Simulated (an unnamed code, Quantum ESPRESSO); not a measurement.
Consider SnO2 (Cassiterite), space group P4_2/mnm.

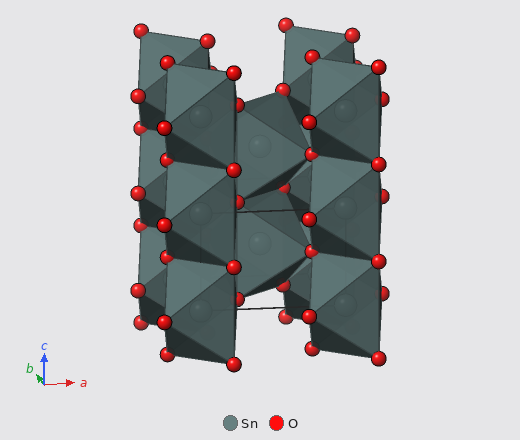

The structure (tin teal, oxygen red). 1×1×2 cells are drawn. Some periodic images of atoms are drawn too.

It takes space group P4_2/mnm (No. 136, tetragonal). Conventional cell: a = 4.724 Å, b = 4.724 Å, c = 3.195 Å, α = 90.00°, β = 90.00°, γ = 90.00°. Nearest to Sn lie 6 O at 2.05 to 2.06 Å. Nearest to O lie 3 Sn at 2.05 to 2.06 Å. Farther neighbours and most contacts between anions are not listed.

```xyz
6
Lattice="4.7242 0.0000 0.0000 0.0000 4.7242 0.0000 0.0000 0.0000 3.1954" Properties=species:S:1:pos:R:3 pbc="T T T"
Sn    0.0000    0.0000    0.0000
Sn    2.3621    2.3621    1.5977
O     1.4466    1.4466    0.0000
O     0.9155    3.8087    1.5977
O     3.2776    3.2776    0.0000
O     3.8087    0.9155    1.5977
```

Method: DFT LDA, scalar-relativistic, plane waves, PseudoDojo norm-conserving pseudopotentials (Quantum ESPRESSO 7.5). Settings: cutoff 84 Ry, 6×6×8 k-mesh, fixed occupations, acoustic sum rule “crystal”.

**Question.** Predict the static dielectric tensor (ions relaxed, fixed cell).

With one main axis (tetragonal system), two principal values must be equal and the third, along that axis, is free. The principal values of the static dielectric tensor (ions relaxed, fixed cell) are 10.08, 13.10 and 13.10.

Static dielectric tensor (ions relaxed, fixed cell):

```
13.10  0.00  0.00
 0.00 13.10  0.00
 0.00  0.00 10.08
```

Wall times in the study that this comes from, which may hold more runs than are used here (LDA, SnO2, 6 atoms, k-mesh 6×6×8, cutoff 84 Ry), on shared hosts:

| program | run | hardware | wall time |
| --- | --- | --- | --- |
| Quantum ESPRESSO's pw.x | SCF | 8 MPI ranks of Arm Neoverse V2 | 26 s |
| Quantum ESPRESSO's ph.x | phonons by linear response | 8 MPI ranks of Arm Neoverse V2 | 22 min |
| Quantum ESPRESSO's dynmat.x | zone-centre modes, IR and Raman | 1 thread of Arm Neoverse V2 | 0.48 s |

Each time is that of one step. Some steps read the files of earlier runs, which need not all be listed here.

[Host names and launcher messages were left out of these logs when they were recorded.]

[Logs are printed without paths, hosts, clocks, repeated set-up lines and the standing remarks that a program may print on its own settings, such as how far it seeks lower states.]

[Hosts, paths, dates, database ids (printed as entryN), source tags and the programs' standing remarks are cut or masked in the printed files.]
